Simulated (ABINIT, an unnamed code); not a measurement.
# KCl (Pm-3m): changed settings of a GW run in ABINIT

A base run on KCl (Pm-3m), then changed inputs.

Calculated with ABINIT 10.8.3; LDA and many-body steps on it, plane waves.

### Step 1. Set-up

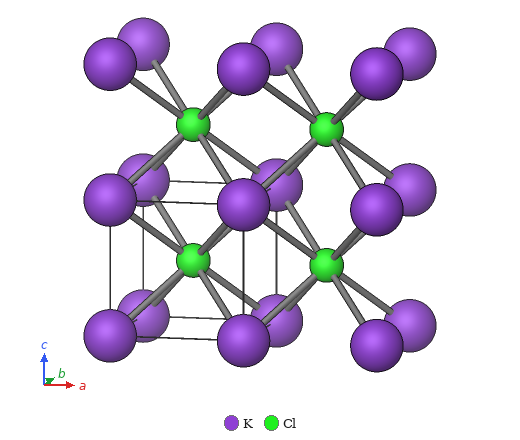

The starting structure, seen slightly off an axis (potassium purple, chlorine green). 2×1×2 cells are drawn. Some periodic images of atoms are drawn too.

The cell and positions are those that the Materials Project relaxed with its own functionals (PBE, PBE+U or r2SCAN), kept fixed. This is not the form that KCl usually takes at ambient conditions.

### Step 2. Screening, 4×4×4 mesh, 76 bands, screening to 141.5 eV

This step: ABINIT 10.8.3; RPA screening on LDA, plane waves, norm-conserving pseudopotentials.

The RPA dielectric matrix is built and inverted for each q.

Input file run.abi:

```
acell 3*1.0 Angstrom
rprim 
  3.839196000000 0.000000000000 0.000000000000
  0.000000000000 3.839196000000 0.000000000000
  0.000000000000 0.000000000000 3.839196000000
ntypat 2
znucl 19 17
natom 2
typat 1 2
xred 
  0.000000000000 0.000000000000 0.000000000000
  0.500000000000 0.500000000000 0.500000000000
pp_dirpath "pseudos"
pseudos "K.upf, Cl.upf"
ecut 32
ngkpt 4 4 4
nshiftk 1
shiftk 0 0 0
kptopt 1
chksymbreak 0
istwfk *1
occopt 1
irdwfk 1
optdriver 3
nband 76
ecuteps 5.2
inclvkb 2
awtr 1
symchi 1
indata_prefix "in"
outdata_prefix "out"
tmpdata_prefix "tmp"
```

On the command line:

```
$ OMP_NUM_THREADS=1 mpirun -n 4 abinit run.abi > log
```

The log of the run:

```text
.Version 10.8.3 of ABINIT. v10.8.2 released Aug 2026.

 Symmetries : space group Pm -3 m (#221); Bravais cP (primitive cubic)
[... echo of the input left out ...]
== DATASET  1 ==================================================================
-   mpi_nproc: 4, omp_nthreads: 1 (-1 if OMP is not activated)

--- !DatasetInfo
iteration_state: {dtset: 1, }
dimensions: {natom: 2, nkpt: 10, mband: 76, nsppol: 1, nspinor: 1, nspden: 1, mpw: 3362, }
cutoff_energies: {ecut:  32.0, pawecutdg:  -1.0, }
electrons: {nelect:   1.60000000E+01, charge:   0.00000000E+00, occopt:   1.00000000E+00, tsmear:   1.00000000E-02, }

 SCREENING: Calculation of the susceptibility and dielectric matrices

 Based on a program developped by R.W. Godby, V. Olevano, G. Onida, and L. Reining.
 Incorporated in ABINIT by V. Olevano, G.-M. Rignanese, and M. Torrent.
.Using double precision arithmetic ; gwpc =  8

[... cell and pseudopotentials left out ...]
--------------------------------------------------------------------------------

 ==== K-mesh for the wavefunctions ====
 Number of points in the irreducible wedge :    10
[... list of points left out ...]
 Together with 48 symmetry operations and time-reversal symmetry
 yields    64 points in the full Brillouin Zone.

 ==== Q-mesh for the screening function ====
 Number of points in the irreducible wedge :    10
[... list of points left out ...]
 Together with 48 symmetry operations and time-reversal symmetry
 yields    64 points in the full Brillouin Zone.

 setmesh: FFT mesh size selected  =    25x   25x   25
          total number of points  =        15625

 vcoul_init : cutoff-mode = AUXILIARY_FUNCTION
 q-points for optical limit:   1
     1)      0.000010    0.000020    0.000030

- screening: taking advantage of time-reversal symmetry
- Maximum band index for partially occupied states nbvw = 8
- Remaining bands to be divided among processors   nbcw = 68
- Number of bands treated by each node ~17

 Number of electrons calculated from density =   16.0000; Expected =   16.0000
 average of density, n =  0.041899
 r_s =    1.7861
 omega_plasma =   19.7450 [eV]

 calculating chi0 at frequencies [eV] :
  1    0.000000E+00    0.000000E+00
  2    0.000000E+00    1.974499E+01

--------------------------------------------------------------------------------
  q-point number  1        q = ( 0.000000, 0.000000, 0.000000) [r.l.u.]
--------------------------------------------------------------------------------
[... chi0 elements left out ...]
 For q-point:  0.000010 0.000020 0.000030
  dielectric constant =   2.5331
  dielectric constant without local fields =   2.9833

  Average fulfillment of the sum rule on Im[epsilon] for q-point    1 :     64.67  [%]
[... wings left out ...]
  q-point number  2        q = ( 0.250000, 0.000000, 0.000000) [r.l.u.]
--------------------------------------------------------------------------------
[... chi0 elements left out ...]
  Average fulfillment of the sum rule on Im[epsilon] for q-point    2 :     75.01  [%]

 [... 8 further q-points ...]
```

It took 14 s on 4 MPI ranks of Arm Neoverse V1, shared host; peak memory 0.61 GiB.

This step gave:

```yaml
eps_infinity_with_local_fields_on_this_mesh_along_the_program_s_q_direction: 2.533
the_same_without_local_fields: 2.983
plasma_frequency: 19.75 eV
plane_waves_in_the_screening_matrix: 203
```

Local fields lower ε∞ by 15 %. On a Γ-centred mesh this coarse the value itself is usually too large, while a short band sum pulls it down.

### Step 3. Base

The self-energy is evaluated for the states that the input lists, and the levels follow from it, in one-shot runs by the linearised quasiparticle equation.

This step: G0W0 on LDA, plane waves, norm-conserving pseudopotentials.

run.abi: that of step 2 with these lines changed.

```diff
@@ -23,8 +23,17 @@
 irdwfk 1
-optdriver 3
+optdriver 4
 nband 76
+gwcalctyp 0
+ecutsigx 32
+symsigma 1
+nkptgw 2
+kptgw 
+  0.5000000000 0.5000000000 0.0000000000
+  0.0000000000 0.0000000000 0.0000000000
+bdgw 
+  6 10
+  6 11
 ecuteps 5.2
-inclvkb 2
-awtr 1
-symchi 1
+irdscr 1
+ppmodel 1
 indata_prefix "in"
```

The log of the run:

```text
.Version 10.8.3 of ABINIT. v10.8.2 released Aug 2026.

 Symmetries : space group Pm -3 m (#221); Bravais cP (primitive cubic)
[... echo of the input left out ...]
== DATASET  1 ==================================================================
-   mpi_nproc: 4, omp_nthreads: 1 (-1 if OMP is not activated)

--- !DatasetInfo
iteration_state: {dtset: 1, }
dimensions: {natom: 2, nkpt: 10, mband: 76, nsppol: 1, nspinor: 1, nspden: 1, mpw: 3362, }
cutoff_energies: {ecut:  32.0, pawecutdg:  -1.0, }
electrons: {nelect:   1.60000000E+01, charge:   0.00000000E+00, occopt:   1.00000000E+00, tsmear:   1.00000000E-02, }

 SIGMA: Calculation of the GW corrections

 Based on a program developped by R.W. Godby, V. Olevano, G. Onida, and L. Reining.
 Incorporated in ABINIT by V. Olevano, G.-M. Rignanese, and M. Torrent.
.Using double precision arithmetic ; gwpc =  8

[... cell and pseudopotentials left out ...]
--------------------------------------------------------------------------------

 ==== K-mesh for the wavefunctions ====
 Number of points in the irreducible wedge :    10
[... list of points left out ...]
 Together with 48 symmetry operations and time-reversal symmetry
 yields    64 points in the full Brillouin Zone.

 ==== Q-mesh for screening function ====
 Number of points in the irreducible wedge :    10
[... list of points left out ...]
 Together with 48 symmetry operations and time-reversal symmetry
 yields    64 points in the full Brillouin Zone.

 vcoul_init : cutoff-mode = AUXILIARY_FUNCTION
 q-points for optical limit:   1
     1)      0.000010    0.000020    0.000030
 setmesh: FFT mesh size selected  =    40x   40x   40
          total number of points  =        64000

 Number of electrons calculated from density =   16.0000; Expected =   16.0000
 average of density, n =  0.041899
 r_s =    1.7861
 omega_plasma =   19.7450 [eV]

 === KS Band Gaps ===
  >>>> For spin  1
   Minimum direct gap =   4.5754 [eV], located at k-point      :   0.0000  0.0000  0.0000
   Fundamental gap    =   4.3641 [eV], Top of valence bands at :   0.5000  0.5000  0.0000
                                       Bottom of conduction at :   0.0000  0.0000  0.0000
 SIGMA fundamental parameters:
 PLASMON POLE MODEL  1
 number of plane-waves for SigmaX                 3287
 number of plane-waves for SigmaC and W            203
 number of plane-waves for wavefunctions          3287
 number of bands                                    76
 number of independent spin polarizations            1
 number of spinorial components                      1
 number of k-points in IBZ                          10
 number of q-points in IBZ                          10
 number of symmetry operations                      48
 number of k-points in BZ                           64
 number of q-points in BZ                           64
 number of frequencies for dSigma/dE                 9
 frequency step for dSigma/dE [eV]                0.25
 number of omega for Sigma on real axis              0
 max omega for Sigma on real axis  [eV]           0.00
 zcut for avoiding poles [eV]                     0.10

 EPSILON^-1 parameters (SCR file):
 dimension of the eps^-1 matrix on file            203
 dimension of the eps^-1 matrix used               203
 number of plane-waves for wavefunctions          3287
 number of bands                                    76
 number of q-points in IBZ                          10
 number of frequencies                               2
 number of real frequencies                          1
 number of imag frequencies                          1

 matrix elements of self-energy operator (all in [eV])

 Perturbative Calculation

--- !SelfEnergy_ee
iteration_state: {dtset: 1, }
kpoint     : [   0.500,    0.500,    0.000, ]
spin       : 1
KS_gap     :    5.807
QP_gap     :    9.162
Delta_QP_KS:    3.355
data: !SigmaeeData |
     Band     E0 <VxcDFT>   SigX SigC(E0)      Z dSigC/dE  Sig(E)    E-E0       E
        6  -0.527 -13.141 -17.932   2.421   0.799  -0.252 -15.034  -1.893  -2.420
        7  -0.527 -13.141 -17.932   2.421   0.799  -0.252 -15.034  -1.893  -2.420
        8   0.708 -14.212 -18.713   2.283   0.801  -0.249 -15.988  -1.775  -1.067
        9   6.515  -8.500  -3.630  -3.040   0.863  -0.158  -6.920   1.580   8.095
       10   7.678  -9.675  -4.394  -3.100   0.859  -0.165  -7.802   1.872   9.551

--- !SelfEnergy_ee
iteration_state: {dtset: 1, }
kpoint     : [   0.000,    0.000,    0.000, ]
spin       : 1
KS_gap     :    4.575
QP_gap     :    7.637
Delta_QP_KS:    3.062
data: !SigmaeeData |
     Band     E0 <VxcDFT>   SigX SigC(E0)      Z dSigC/dE  Sig(E)    E-E0       E
        6   0.497 -14.027 -18.565   2.296   0.801  -0.249 -15.822  -1.795  -1.298
        7   0.497 -14.027 -18.565   2.296   0.801  -0.249 -15.822  -1.795  -1.298
        8   0.497 -14.027 -18.565   2.296   0.801  -0.249 -15.822  -1.795  -1.298
        9   5.072  -8.504  -3.956  -3.074   0.860  -0.163  -7.237   1.267   6.339
       10   6.950  -8.940  -3.847  -3.014   0.863  -0.159  -7.147   1.792   8.743
       11   6.950  -8.940  -3.847  -3.014   0.863  -0.159  -7.147   1.792   8.743

== END DATASET(S) ==============================================================
================================================================================

 -outvars: echo values of variables after computation  --------
           etotal      0.0000000000E+00
            nband          76
             nkpt          10
          spgroup         221
 [... the other variables as echoed above ...]

 Calculation completed.
```

It took 8.5 s on 4 MPI ranks; peak memory 0.65 GiB; 34 s of CPU time.

Numbers from this step:

```
G0W0 gap on the points computed              : 7.406 eV
starting gap on the mesh                     : 4.364 eV
k of the valence top                         : 0.5, 0.5, 0
k of the conduction bottom                   : 0, 0, 0
Z at the valence top                         : 0.801
Z at the conduction bottom                   : 0.86
least direct G0W0 gap on the computed points : 7.637 eV
```

The gap on the mesh goes from 4.36 eV to 7.41 eV, a correction of +3.04 eV.

### Step 4. No symmetry in the self-energy

run.abi: that of step 3 with these lines changed.

```diff
@@ -27,3 +27,3 @@
 ecutsigx 32
-symsigma 1
+symsigma 0
 nkptgw 2
```

The log of the run:

```text
.Version 10.8.3 of ABINIT. v10.8.2 released Aug 2026.

 Symmetries : space group Pm -3 m (#221); Bravais cP (primitive cubic)
[... echo of the input left out ...]
== DATASET  1 ==================================================================
-   mpi_nproc: 4, omp_nthreads: 1 (-1 if OMP is not activated)

--- !DatasetInfo
iteration_state: {dtset: 1, }
dimensions: {natom: 2, nkpt: 10, mband: 76, nsppol: 1, nspinor: 1, nspden: 1, mpw: 3362, }
cutoff_energies: {ecut:  32.0, pawecutdg:  -1.0, }
electrons: {nelect:   1.60000000E+01, charge:   0.00000000E+00, occopt:   1.00000000E+00, tsmear:   1.00000000E-02, }

 SIGMA: Calculation of the GW corrections

 Based on a program developped by R.W. Godby, V. Olevano, G. Onida, and L. Reining.
 Incorporated in ABINIT by V. Olevano, G.-M. Rignanese, and M. Torrent.
.Using double precision arithmetic ; gwpc =  8

[... cell and pseudopotentials left out ...]
--------------------------------------------------------------------------------

 ==== K-mesh for the wavefunctions ====
 Number of points in the irreducible wedge :    10
[... list of points left out ...]
 Together with 48 symmetry operations and time-reversal symmetry
 yields    64 points in the full Brillouin Zone.

 ==== Q-mesh for screening function ====
 Number of points in the irreducible wedge :    10
[... list of points left out ...]
 Together with 48 symmetry operations and time-reversal symmetry
 yields    64 points in the full Brillouin Zone.

 vcoul_init : cutoff-mode = AUXILIARY_FUNCTION
 q-points for optical limit:   1
     1)      0.000010    0.000020    0.000030
 setmesh: FFT mesh size selected  =    40x   40x   40
          total number of points  =        64000

 Number of electrons calculated from density =   16.0000; Expected =   16.0000
[...]
number of omega for Sigma on real axis              0
 max omega for Sigma on real axis  [eV]           0.00
 zcut for avoiding poles [eV]                     0.10

 EPSILON^-1 parameters (SCR file):
 dimension of the eps^-1 matrix on file            203
 dimension of the eps^-1 matrix used               203
 number of plane-waves for wavefunctions          3287
 number of bands                                    76
 number of q-points in IBZ                          10
 number of frequencies                               2
 number of real frequencies                          1
 number of imag frequencies                          1

 matrix elements of self-energy operator (all in [eV])

 Perturbative Calculation

--- !SelfEnergy_ee
iteration_state: {dtset: 1, }
kpoint     : [   0.500,    0.500,    0.000, ]
spin       : 1
KS_gap     :    5.807
QP_gap     :    9.162
Delta_QP_KS:    3.355
data: !SigmaeeData |
     Band     E0 <VxcDFT>   SigX SigC(E0)      Z dSigC/dE  Sig(E)    E-E0       E
        6  -0.527 -13.141 -17.932   2.421   0.799  -0.252 -15.034  -1.893  -2.420
        7  -0.527 -13.141 -17.932   2.421   0.799  -0.252 -15.034  -1.892  -2.420
        8   0.708 -14.212 -18.713   2.283   0.801  -0.249 -15.988  -1.775  -1.067
[...]
--- !SelfEnergy_ee
iteration_state: {dtset: 1, }
kpoint     : [   0.000,    0.000,    0.000, ]
spin       : 1
KS_gap     :    4.575
QP_gap     :    7.637
Delta_QP_KS:    3.062
data: !SigmaeeData |
     Band     E0 <VxcDFT>   SigX SigC(E0)      Z dSigC/dE  Sig(E)    E-E0       E
[...]
10   6.950  -8.940  -3.847  -3.015   0.863  -0.159  -7.147   1.792   8.742
       11   6.950  -8.940  -3.847  -3.014   0.863  -0.159  -7.147   1.793   8.743

== END DATASET(S) ==============================================================
================================================================================

 -outvars: echo values of variables after computation  --------
           etotal      0.0000000000E+00
            nband          76
             nkpt          10
          spgroup         221
 [... the other variables as echoed above ...]

 Calculation completed.
```

The job ended after 31 s (4 MPI ranks; peak memory 0.7 GiB; 2 min of CPU time).

This step gave:

| Item | Value |
| --- | --- |
| G0W0 gap on the points computed | 7.406 eV |
| starting gap on the mesh | 4.364 eV |
| k of the valence top | 0.5, 0.5, 0 |
| k of the conduction bottom | 0, 0, 0 |
| Z at the valence top | 0.801 |
| Z at the conduction bottom | 0.86 |
| least direct G0W0 gap on the computed points | 7.637 eV |

Against G0W0 in ABINIT (4×4×4 mesh, 76 bands, screening to 141.5 eV, Godby-Needs plasmon pole), the gap moves by +0.000 eV.

### Step 5. Exchange cutoff of one hartree

run.abi: that of step 4 with these lines changed.

```diff
@@ -26,4 +26,4 @@
 gwcalctyp 0
-ecutsigx 32
-symsigma 0
+ecutsigx 1
+symsigma 1
 nkptgw 2
```

The log of the run:

```text
.Version 10.8.3 of ABINIT. v10.8.2 released Aug 2026.

 Symmetries : space group Pm -3 m (#221); Bravais cP (primitive cubic)
[... echo of the input left out ...]
== DATASET  1 ==================================================================
-   mpi_nproc: 4, omp_nthreads: 1 (-1 if OMP is not activated)

--- !DatasetInfo
iteration_state: {dtset: 1, }
dimensions: {natom: 2, nkpt: 10, mband: 76, nsppol: 1, nspinor: 1, nspden: 1, mpw: 3362, }
cutoff_energies: {ecut:  32.0, pawecutdg:  -1.0, }
electrons: {nelect:   1.60000000E+01, charge:   0.00000000E+00, occopt:   1.00000000E+00, tsmear:   1.00000000E-02, }

 SIGMA: Calculation of the GW corrections

 Based on a program developped by R.W. Godby, V. Olevano, G. Onida, and L. Reining.
 Incorporated in ABINIT by V. Olevano, G.-M. Rignanese, and M. Torrent.
.Using double precision arithmetic ; gwpc =  8

[... cell and pseudopotentials left out ...]
--------------------------------------------------------------------------------

 ==== K-mesh for the wavefunctions ====
 Number of points in the irreducible wedge :    10
[... list of points left out ...]
 Together with 48 symmetry operations and time-reversal symmetry
 yields    64 points in the full Brillouin Zone.

 ==== Q-mesh for screening function ====
 Number of points in the irreducible wedge :    10
[... list of points left out ...]
 Together with 48 symmetry operations and time-reversal symmetry
 yields    64 points in the full Brillouin Zone.

 vcoul_init : cutoff-mode = AUXILIARY_FUNCTION
 q-points for optical limit:   1
     1)      0.000010    0.000020    0.000030
 setmesh: FFT mesh size selected  =    24x   24x   24
          total number of points  =        13824

 Number of electrons calculated from density =   16.0000; Expected =   16.0000
[...]
number of omega for Sigma on real axis              0
 max omega for Sigma on real axis  [eV]           0.00
 zcut for avoiding poles [eV]                     0.10

 EPSILON^-1 parameters (SCR file):
 dimension of the eps^-1 matrix on file            203
 dimension of the eps^-1 matrix used                19
 number of plane-waves for wavefunctions          3287
 number of bands                                    76
 number of q-points in IBZ                          10
 number of frequencies                               2
 number of real frequencies                          1
 number of imag frequencies                          1

 matrix elements of self-energy operator (all in [eV])

 Perturbative Calculation

--- !SelfEnergy_ee
iteration_state: {dtset: 1, }
kpoint     : [   0.500,    0.500,    0.000, ]
spin       : 1
KS_gap     :    5.807
QP_gap     :    7.172
Delta_QP_KS:    1.365
data: !SigmaeeData |
     Band     E0 <VxcDFT>   SigX SigC(E0)      Z dSigC/dE  Sig(E)    E-E0       E
        6  -0.527 -13.141 -14.678   2.514   0.829  -0.207 -12.331   0.810   0.283
        7  -0.527 -13.141 -14.678   2.514   0.829  -0.207 -12.331   0.810   0.283
        8   0.708 -14.212 -14.948   2.448   0.835  -0.198 -12.783   1.429   2.137
[...]
--- !SelfEnergy_ee
iteration_state: {dtset: 1, }
kpoint     : [   0.000,    0.000,    0.000, ]
spin       : 1
KS_gap     :    4.575
QP_gap     :    6.018
Delta_QP_KS:    1.443
data: !SigmaeeData |
     Band     E0 <VxcDFT>   SigX SigC(E0)      Z dSigC/dE  Sig(E)    E-E0       E
[...]
10   6.950  -8.940  -2.334  -3.023   0.868  -0.152  -5.830   3.109  10.060
       11   6.950  -8.940  -2.334  -3.023   0.868  -0.152  -5.830   3.109  10.060

== END DATASET(S) ==============================================================
================================================================================

 -outvars: echo values of variables after computation  --------
           etotal      0.0000000000E+00
            nband          76
             nkpt          10
          spgroup         221
 [... the other variables as echoed above ...]

 Calculation completed.
```

It took 3 s on 4 MPI ranks; peak memory 0.13 GiB.

The run ended normally, though the input holds a fault or crude settings.

The fault put into this input: exchange cutoff of one hartree. It printed a gap of 5.73 eV, an artefact of the input.

### Step 6. The runs together

Times are wall times on 4 MPI ranks of Arm Neoverse V1, shared host, good to a factor of about two. A run's time includes the screening step that it read.

```csv
run,mesh,bands,screening cutoff (eV),DFT gap (eV),gap on the mesh (eV),direct (eV),ε∞ used,time
base,4×4×4,76,141.5,4.364,7.406,7.637,2.53,22 s
no symmetry in the self-energy,4×4×4,76,141.5,4.364,7.406,7.637,2.53,44 s
```

### Step 7. Results

| Item | Value |
| --- | --- |
| base | 7.406 eV |
| no symmetry in the self-energy | 7.406 eV |
| known limits | not at the basis limit; coarse k mesh |

**Reading.** No symmetry in the self-energy: no change against base (keys changed: symsigma). Bands and cutoff are finite, so the gap is not at the basis limit. The miss can reach some tenths of an eV and take either sign; the mesh is an error of its own. In the G0W0 runs levels were corrected at 2 k points alone, so a gap called «on the mesh» is the least over those, and an edge elsewhere would be missed. The 4×4×4 mesh is coarse for this cell, which bears on the long-range parts of exchange and screening.

[Paths, hosts, dates, memory and timing lines, banners, echoed tables and standing remarks are left out of the program output.]

[Logs are printed without paths, hosts, clocks, repeated set-up lines and the standing remarks that a program may print on its own settings, such as how far it seeks lower states.]

[Runs of the session that timed out or met a known fault of the program may be left out.]

[Hosts, paths, dates, database ids (printed as entryN), source tags and the programs' standing remarks are cut or masked in the printed files.]

[G0W0 gaps are taken among the corrected bands and points alone; a level outside them can change the order at an edge.]

[Where the unnamed code stands beside ABINIT at settings called matched, ABINIT's density can come from a denser mesh and the files from another edition; pairs whose starting gaps differed by over 0.03 eV were left out, so agreement reads better than it is.]
